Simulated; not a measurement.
# Sb_Zn (+2) in a 72-atom cell of ZnO (P6_3mc), part 2 of 2

Wanted: the geometry of Sb_Zn at charge +2 in ZnO (P6_3mc), and the states that it brings. We take a cell of 72 host atoms with 1 Zn taken out and 1 Sb put in.

Plane-wave PAW DFT, r2SCAN; relaxation and single points of a defect supercell at fixed charge in a uniform background.

So far: The starting structure; Relaxing the atoms, r2SCAN.

### Step 2. Relaxing the atoms, r2SCAN (continued)

Level of this step: plane-wave PAW DFT, r2SCAN; relaxation of all atoms of a defect supercell at fixed charge in a uniform background; PAW set soft_1.

Relaxation path:

| step | energy less that of the first step (eV) | largest force component (eV/Å) |
| --- | --- | --- |
| 1 | 0.0000 | 2.0666 |
| 2 | -1.4822 | 1.1741 |
| 3 | -2.2655 | 0.1897 |
| 4 | -2.2994 | 0.0314 |
| 5 | -2.3002 | 0.0152 |

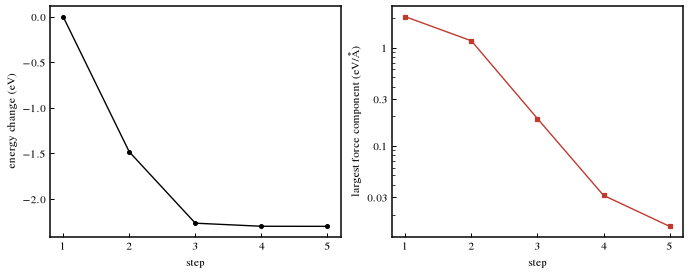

Energy and largest force along the relaxation.

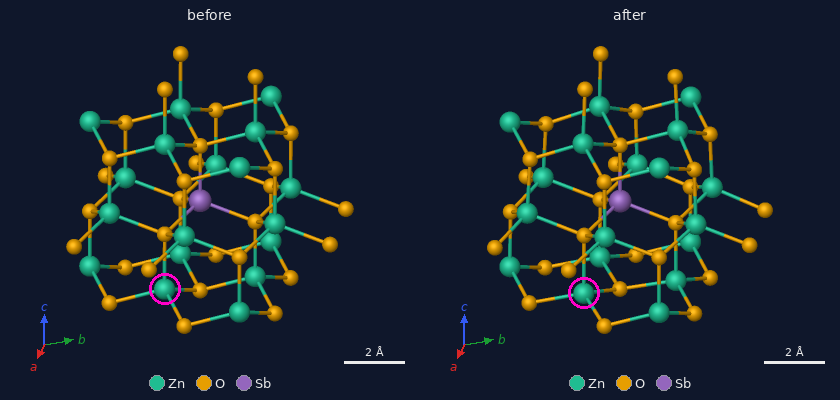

Before and after: the atoms that start within 5 Å of the centre. Zn33, which moves most, is ringed if it is among them.

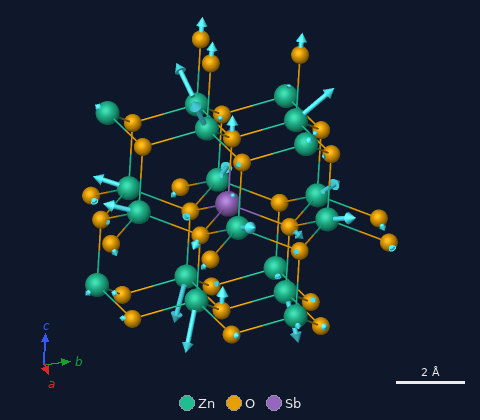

Displacements in the relaxation from the typed sites near the centre, exaggerated, the mean shift taken out; the longest in the cell stands for 0.14 Å.

The atoms that moved most (Å, from the sites as typed, ahead of the random displacement, the mean shift of all atoms taken out):

| atom | dx | dy | dz | length |
| --- | --- | --- | --- | --- |
| Zn33 | 0.040 | -0.024 | -0.134 | 0.142 |
| Zn41 | 0.003 | 0.041 | -0.136 | 0.142 |
| Zn9 | -0.033 | -0.021 | -0.133 | 0.139 |
| Zn37 | 0.086 | -0.051 | 0.090 | 0.134 |
| Zn13 | -0.082 | -0.051 | 0.091 | 0.133 |
| Zn45 | 0.004 | 0.095 | 0.091 | 0.131 |
| Zn46 | -0.076 | 0.061 | 0.021 | 0.100 |
| Zn14 | -0.089 | 0.035 | 0.023 | 0.098 |

The largest force component ends at 0.0152 eV/Å, within the tolerance of 0.02 eV/Å. The energy fell by 2.30 eV, counted from the randomly displaced start.

Neighbours of Sb38 at the end:

| atom | distance (Å) |
| --- | --- |
| O11 | 2.002 |
| O43 | 2.006 |
| O35 | 2.006 |
| O40 | 2.022 |
| O36 | 3.184 |
| Zn62 | 3.315 |
| Zn70 | 3.316 |
| Zn30 | 3.321 |
| Zn6 | 3.323 |
| Zn46 | 3.325 |
| Zn45 | 3.326 |
| Zn14 | 3.328 |
| Zn37 | 3.330 |
| Zn13 | 3.333 |
| Zn41 | 3.346 |
| Zn9 | 3.347 |

### Step 3. Single point

Defect states can disperse in a cell of this size, so the energy is taken again at a 2×2×2 shifted mesh, on the relaxed structure. This run also reports how far each state near the gap is spread, and the spin density at the nuclei.

The sampling is now a 2×2×2 shifted mesh.

Input file qp2_M1.point/input.yaml:

```yaml
crystal:
  checkpoint: "../qp2_M1.relax.run"
  host: checkpoint
total_charge: 2
basis:
  ecutwfc: 500
  xc_grid: 2
hamiltonian:
  xc: r2scan
  pseudopotentials: { kind: paw, paw: { folder: soft_1 } }
kpoints:
  mp_grid: { grid: [2, 2, 2], shift: [0.5, 0.5, 0.5] }
magnetization:
  spin_polarized: true
  initial_magnetization: 1
  spin_locking: { lock_magnetization: hard }
scf:
  occupations: { method: fermi_dirac, width: 0.01 }
  max_iter: 100
output:
  forces: true
  eigenvalues: true
  charged_corrections:
    epsilon: [5.3, 5.3, 5.34]
    static_epsilon: [10.07, 10.07, 10.93]
    defect_position: [0.444444, 0.555556, 0.500209]
  eigenstates: { localisation: true }
  populations: true
  efg: {}
  band_densities: [{ bands: [v1, v1] }, { bands: [c1, c1] }]
  write_density: true
  write_potential: true
  volumetric_format: npy
checkpoint:
  read: "../qp2_M1.relax.run"
  write: "../qp2_M1.point.run"
  compress: false
  write_wavefunctions: false
  write_every: 100000
```

Launch:

```
dft run input.yaml --threads 4 --pin off --max-ram 15073MiB --backend cpu --events-out ev --progress --plain --runs-dir out
```

Numbers of over 12 decimals in the logs are rounded to 6 here.

The program printed:

```text
[...]
crystal.checkpoint: the structure is that of <dir>, a `relax` run, at its step 5: its result, under r2scan at a charge of 2 e; 72 atoms read, 0 with a starting moment; crystal.structure_sha256 for this input is
Sb: output.efg is read without spin–orbit coupling, which moves field gradients at and beside such atoms by some per cent and up to a factor of two; PAW files take it under magnetization.noncollinear and magnetization.spin_orbit
[...]
Crystal: 72 atoms, lattice volume = 850.248 Å³
Basis set: ecut = 500 eV, 21561 PW (Γ), exchange–correlation on 144×144×160 points (8 copies of the dense FFT grid, shifted against one another)
Bands: 397, of which v1, the nominal top of the filled ones, is band 325 counted from 1 (324 counted from 0)
Symmetry: 1 space group operations
[...]
k-points: 4 of 8 (time reversal used)
[...]
Stability of the state it starts from, as read at its close in the collinear treatment: not read, because the mixer in use, unlike msr1, does not test its closes by its own steps (another_mixer); its run was given moments
Starting moments: Σ|m| = 1 μB on 72 of 72 sites; this step starts from the density that it was given
[...]
SCF iter  10: F=-143405.448013 eV  HF=-143405.448013 eV  |F-HF|=6.72e-9  |Δ(HF+E_count)|=   3.16e-8  Δρ=1.24e-6 (↑1.24e-6 ↓1.23e-6)  dr2=3.69e-8  dr2_τ=4.39e-10  dr2_m=3.83e-10  M=1.000 μB ∫|m|=1.140 μB  ethr=1.54e-11  ⟨swp⟩=7.8  Hψ=18890  notcnv=0
SCF 1 converged in 10 iterations: F = -143405.448013 eV  dr2 = 3.69e-8
[...]
this state was not tested for a lower state beside it, because the mixer in use, unlike msr1, does not test its closes by its own steps (another_mixer; see scf.mixing.algorithm and scf.lower_state_search)
SCF converged after 10 iterations
Magnetization: 1.0000 μB (325.0000 up, 324.0000 down)
Absolute magnetization: 1.1171 μB (∫|ρ↑−ρ↓|, with the PAW one-centre terms)
[...]
Per-site moments (μB) at R_I (Å): [(0.000324553, 0.806239), (0.000658478, 0.808330), (0.00540516, 0.803357), [... 69 left out ...]
Free energy (F): -143405.448013 eV
[...]
Internal energy: -143405.448013 eV  (E = F + TS)
E sigma→0 (E₀):  -143405.448013 eV
Fermi energy:    8.188207 (↑ 8.735640, ↓ 7.786913) eV
[...]
--- Forces (eV/Å), atoms counted from 1 ---
  atom   1  Zn    -0.01397033     0.00006996     0.00688237
  atom   2  Zn     0.00843790    -0.01197214     0.00843121
  [... 3 atoms left out ...]
  atom   6  Zn     0.00143294    -0.02613371     0.00974655
  [... 4 atoms left out ...]
  atom  11  O      0.09395011     0.06535701     0.02596097
  [... 2 atoms left out ...]
  atom  14  Zn    -0.00439024    -0.00734357     0.00169346
  [... 15 atoms left out ...]
  atom  30  Zn     0.01078929    -0.02843974     0.00811386
  [... 4 atoms left out ...]
  atom  35  O     -0.09721327     0.05690614     0.03127277
  atom  36  O     -0.00216906    -0.00360213     0.01102175
  [... 1 atom left out ...]
  atom  38  Sb    -0.00491078     0.00656598    -0.01844034
  [... 1 atom left out ...]
  atom  40  O      0.01464119    -0.00427529    -0.10495016
  [... 2 atoms left out ...]
  atom  43  O     -0.00773211    -0.12078987     0.03004518
  [... 18 atoms left out ...]
  atom  62  Zn     0.03347026     0.00015424     0.00712382
  [... 10 atoms left out ...]
  max |Σ_I F_I| component: 8.65e-3 eV/Å
--- PAW observables at the nuclei: V_zz in 10²¹ V/m², potentials from the cell's mean, atoms counted from 1 ---
  [... 10 lines on atoms farther from the defect left out ...]
  atom   6  Zn V_zz =    +5.447065   η = 0.1487   by run symmetry: allowed
            electrostatic potential = -3945.830373 V   contact ρ = 169865.791210 e/Å³   contact ρ_s (e/Å³): all electrons +0.038835, valence +0.039938
  [... 8 lines on atoms farther from the defect left out ...]
  atom  11  O  V_zz =    +6.202066   η = 0.1437   by run symmetry: allowed
[...]
atom  14  Zn V_zz =    +5.635618   η = 0.1271   by run symmetry: allowed
[...]
atom  30  Zn V_zz =    +5.411996   η = 0.1405   by run symmetry: allowed
[...]
atom  35  O  V_zz =    +6.113846   η = 0.1461   by run symmetry: allowed
[...]
atom  36  O  V_zz =    -0.504470   η = 0.0534   by run symmetry: allowed
[...]
atom  38  Sb V_zz =    +1.485601   η = 0.0566   by run symmetry: allowed
[...]
atom  40  O  V_zz =    +5.935981   η = 0.0073   by run symmetry: allowed
[...]
atom  43  O  V_zz =    +6.130782   η = 0.1428   by run symmetry: allowed
[...]
atom  62  Zn V_zz =    +5.421720   η = 0.1368   by run symmetry: allowed
[...]
F Makov-Payne    = n/a  (the rows are of the electrons' constant alone; dft place-levels tells what screens the charge)
[...]
--- Band table (eV; the first three rows and the last of 8) ---
[...]
[... further k-points left out ...]
--- Löwdin populations: 72 sites ---
  site symbol       q [e]    m [muB]
     0     Zn     10.5068     0.0004
     1     Zn     10.5121     0.0005
  [... 3 atoms left out ...]
     5     Zn     10.5160     0.0048
  [... 4 atoms left out ...]
    10      O      7.0600     0.1223
  [... 2 atoms left out ...]
    13     Zn     10.5163     0.0048
  [... 15 atoms left out ...]
    29     Zn     10.5162     0.0049
  [... 4 atoms left out ...]
    34      O      7.0609     0.1276
    35      O      7.3003     0.0107
  [... 1 atom left out ...]
    37     Sb     13.2415     0.2572
  [... 1 atom left out ...]
    39      O      7.0651     0.1380
  [... 2 atoms left out ...]
    42      O      7.0602     0.1275
  [... 18 atoms left out ...]
    61     Zn     10.5164     0.0049
  [... 10 atoms left out ...]
  spilling = 0.008908 (of n_electrons = 649.000000)
--- Band densities, each state counted as filled ---
  window                                       electrons  max residual (eV)  cut levels
  bands: [v1, v1]                    1.000000 + 1.000000             3.4e-4           0
  bands: [c1, c1]                    1.000000 + 1.000000             2.2e-4           0
```

The job ended after 7.2 min (4 threads of Arm Neoverse V2, shared host; peak memory 8.3 GiB; 27 min of CPU time).

In the SCF lines HF is the Harris–Foulkes energy and dr2 the Hartree energy of the density residual, in eV; the loop may stop once dr2 is under the threshold and the program's other checks hold. Hψ counts applications of the Hamiltonian.

Under r2SCAN at a 2×2×2 shifted mesh the largest force component on this structure is 0.12 eV/Å, so it isn't at rest in these settings.

States next to the filling edge at the first k-point, on the run's own zero (eigenstates.tsv). The participation number counts the atoms that a state is spread over, of 72; bands count from 0.

| spin | band | energy (eV) | occupation | participation | largest share on | share |
| --- | --- | --- | --- | --- | --- | --- |
| down | 318 | 6.720 | 1.00 | 48.9 | O4 | 0.05 |
| down | 319 | 6.794 | 1.00 | 48.4 | O23 | 0.04 |
| down | 320 | 6.804 | 1.00 | 46.8 | O31 | 0.04 |
| down | 321 | 6.819 | 1.00 | 47.7 | O39 | 0.04 |
| down | 322 | 6.943 | 1.00 | 52.4 | O20 | 0.03 |
| down | 323 | 7.042 | 1.00 | 44.8 | O55 | 0.04 |
| down | 324 | 8.606 | 0.00 | 9.5 | Sb38 | 0.21 |
| down | 325 | 9.971 | 0.00 | 66.2 | Sb38 | 0.03 |
| down | 326 | 10.607 | 0.00 | 57.8 | Zn14 | 0.03 |
| down | 327 | 10.713 | 0.00 | 54.8 | Zn34 | 0.04 |
| down | 328 | 11.201 | 0.00 | 57.7 | Zn2 | 0.03 |
| up | 319 | 6.786 | 1.00 | 48.0 | O23 | 0.04 |
| up | 320 | 6.797 | 1.00 | 46.9 | O31 | 0.04 |
| up | 321 | 6.811 | 1.00 | 47.4 | O31 | 0.04 |
| up | 322 | 6.935 | 1.00 | 52.0 | O20 | 0.03 |
| up | 323 | 7.035 | 1.00 | 44.2 | O55 | 0.05 |
| up | 324 | 7.969 | 1.00 | 8.6 | Sb38 | 0.23 |
| up | 325 | 9.910 | 0.00 | 67.9 | Sb38 | 0.03 |
| up | 326 | 10.555 | 0.00 | 52.8 | Sb38 | 0.05 |
| up | 327 | 10.646 | 0.00 | 50.0 | Sb38 | 0.06 |
| up | 328 | 11.155 | 0.00 | 56.4 | Sb38 | 0.03 |
| up | 329 | 11.349 | 0.00 | 22.0 | Sb38 | 0.16 |

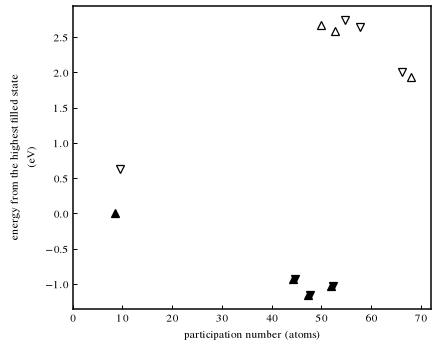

States next to the filling edge at the first k-point: energy against spread. Filled marks are occupied, open marks empty; triangles up and down are the spins.

Under r2SCAN at the first k-point of a 2×2×2 shifted mesh, the highest filled state is spin up, spread over 9 of 72 atoms, and the lowest empty one, 0.64 eV above it, is spin down, spread over 10 of 72 atoms.

Valence electrons by atom (Löwdin), nearest atoms first, with the excess over far atoms of the same element, which can also hold differences between inequivalent host sites (the log counts sites from 0):

| atom | distance from the centre (Å) | electrons | excess |
| --- | --- | --- | --- |
| Sb38 | 0.01 | 13.241 | - |
| O11 | 1.99 | 7.060 | -0.246 |
| O35 | 2.00 | 7.061 | -0.245 |
| O43 | 2.01 | 7.060 | -0.246 |
| O40 | 2.03 | 7.065 | -0.241 |
| O36 | 3.17 | 7.300 | -0.006 |
| Zn6 | 3.31 | 10.516 | 0.004 |
| Zn30 | 3.32 | 10.516 | 0.005 |

The largest moments in the atoms' spheres: O40 0.14, O35 0.13, O43 0.13, O11 0.12, Sb38 0.08, O36 0.01 μB.

Isotropic hyperfine couplings from the contact spin densities (Fermi contact term with core polarisation, no dipolar part), the largest:

| atom | isotope | distance from the centre (Å) | contact spin density (e/Å³) | A (MHz) |
| --- | --- | --- | --- | --- |
| Sb38 | 121Sb | 0.01 | 61.9 | 9876.5 |
| O40 | 17O | 2.03 | 1.32 | -118.6 |
| O35 | 17O | 2.00 | 1.24 | -111.4 |
| O43 | 17O | 2.01 | 1.23 | -110.4 |
| O11 | 17O | 1.99 | 1.19 | -107.1 |
| O36 | 17O | 3.17 | 0.0701 | -6.3 |
| O27 | 17O | 4.98 | 0.0610 | -5.5 |
| O59 | 17O | 4.98 | 0.0588 | -5.3 |
| O51 | 17O | 4.98 | 0.0566 | -5.1 |
| O15 | 17O | 5.00 | 0.0388 | -3.5 |

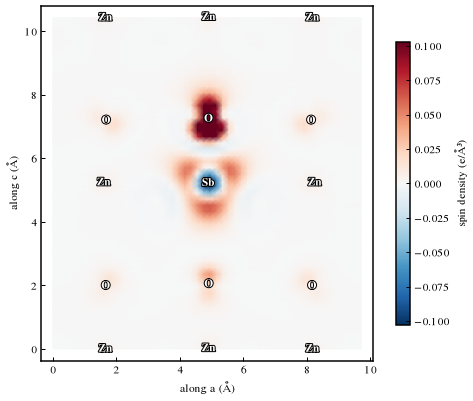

Spin density in the ac plane at fractional y = 0.556, through the centre, with atoms of Zn and O and Sb within 0.45 Å of it.

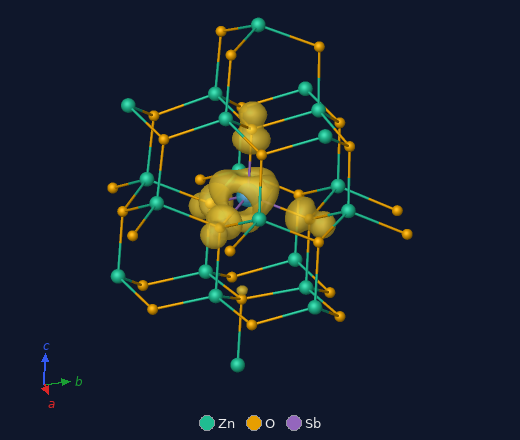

Surfaces of spin density = ±0.036 e/Å³, which hold about 50 % of the integral of its size. The two colours are the two signs. Atoms within 5.5 Å of the centre are drawn.

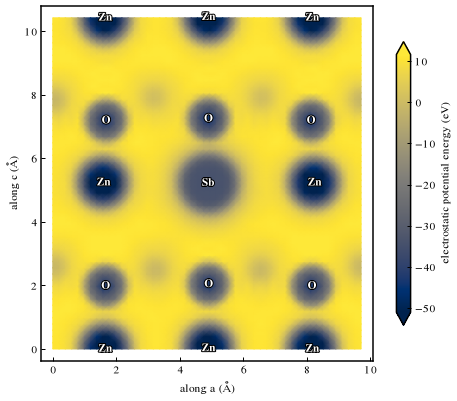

Electrostatic potential energy in the ac plane at fractional y = 0.556, through the centre, with atoms of Zn and O and Sb within 0.45 Å of it. With pseudopotentials it is smooth inside the atoms' cores, unlike the true potential.

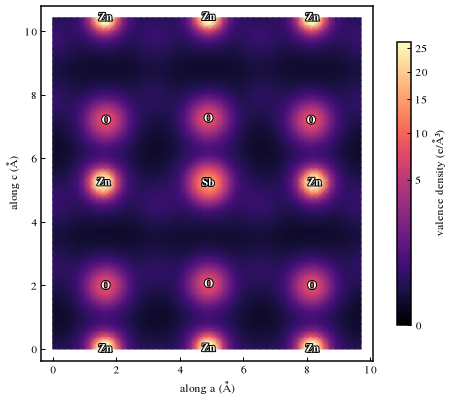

Valence density in the ac plane at fractional y = 0.556, through the centre, with atoms of Zn and O and Sb within 0.45 Å of it. It is the smooth field of the valence electrons, not physical close to the nuclei. The colour scale is stretched toward low values.

### Step 4. Summary of results

```json
{"charge": "+2", "total moment": "1.00 μB, locked in the input", "energy gained in the first finished relaxation of this state as set up": "2.30 eV, from the randomly displaced start", "largest displacement from the ideal sites": "0.14 Å", "neighbours of Sb38": "O 2.00, O 2.01, O 2.01, O 2.02, O 3.18, Zn 3.32, Zn 3.32, Zn 3.32, Zn 3.32, Zn 3.32, Zn 3.33, Zn 3.33, Zn 3.33, Zn 3.33 Å", "move of Sb38 off its site": "0.01 Å", "highest filled state at the first k-point": "spin up, spread over 9 of 72 atoms", "lowest empty state at the first k-point": "0.64 eV above it, spin down, spread over 10 of 72 atoms", "largest moment in an atom's sphere": "0.14 μB on O40; 2 others come within a tenth of that", "largest contact hyperfine coupling": "9876 MHz (121Sb, Sb38)"}
```

At charge +2 the cell relaxes by 2.30 eV from its start (a figure that depends in part on that start) in its first finished relaxation; after the last one (r2SCAN) atoms stand up to 0.14 Å from the ideal sites; at the first k-point the highest filled state is spread over 9 of 72 atoms and the lowest empty one lies 0.64 eV above it. The energy fell by 2.300 eV from the randomly displaced start; against the sites as typed, Zn33 ends farthest off, by 0.14 Å, once the mean shift is taken out. What this leaves open: r2SCAN makes the gap too small and tends to spread out bound carriers; spin–orbit coupling, which can matter with heavy atoms, is left out; force components of up to 0.12 eV/Å remain in a run at the final settings.

[Logs are printed without paths, hosts, clocks, repeated set-up lines and the standing remarks that a program may print on its own settings, such as how far it seeks lower states.]

[Hosts, paths, dates, database ids (printed as entryN), source tags and the programs' standing remarks are cut or masked in the printed files.]

[A defect's name tells the site on which it was built; relaxed atoms can leave that site.]

[For some hosts the program warned that the k-mesh of the response run may be too coarse for force constants and the static dielectric constant; such warnings are not shown here.]
